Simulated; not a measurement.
The structure in question:

```
Cd Te
1.0
     4.63327    0.00000    0.00000
    -2.31663    4.01253    0.00000
     0.00000    0.00000    7.60243
Cd Te
2 2
Cartesian
  0.0000 2.6750 0.0028
  2.3166 1.3375 3.8040
  0.0000 2.6750 2.8481
  2.3166 1.3375 6.6494
```

Question: Before looking at a picture, describe the arrangement of atoms.

Answer: Chemical formula CdTe. Its lattice is primitive hexagonal, its space group P6_3mc (No. 186). Among the common structure types it is wurtzite. In the cell are 2 Cd, 2 Te, which makes 2 formula units. The polyhedra are CdTe4 tetrahedra; they share corners. The coordination shell of Cd holds four Te in a tetrahedral arrangement at 2.84 Å. The coordination shell of Te holds four Cd in a tetrahedral arrangement at 2.84 Å. The bonds build a three-dimensional framework.

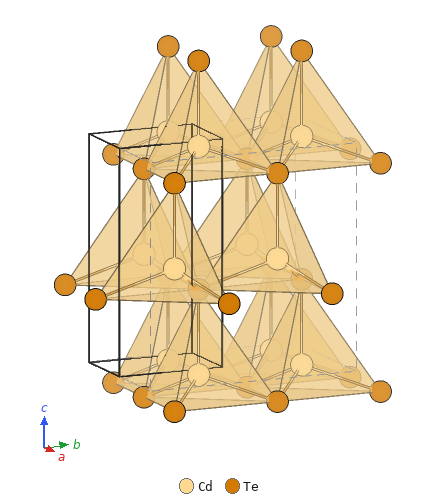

Shown here is a polyhedral view of the crystal, taken slightly off an axis. A block of 2×2×1 cells is shown, with one conventional unit cell in solid outline. Some neighbours outside the box are added.

Starting structure: a structure listed in the Materials Project. Earlier steps of the study may have refined or changed the cell and positions. The program was used for an electronic-structure calculation on it.

Time and hardware: the run behind this (4 atoms in its input) took 3.5 min (wall time) on one thread of Arm Neoverse V2. The command was `dft run input.yaml --threads 1 --pin off --max-ram 3072MiB --backend cpu --events-out ev --progress --plain --runs-dir out`. The host was shared with other jobs. The program was a development build.
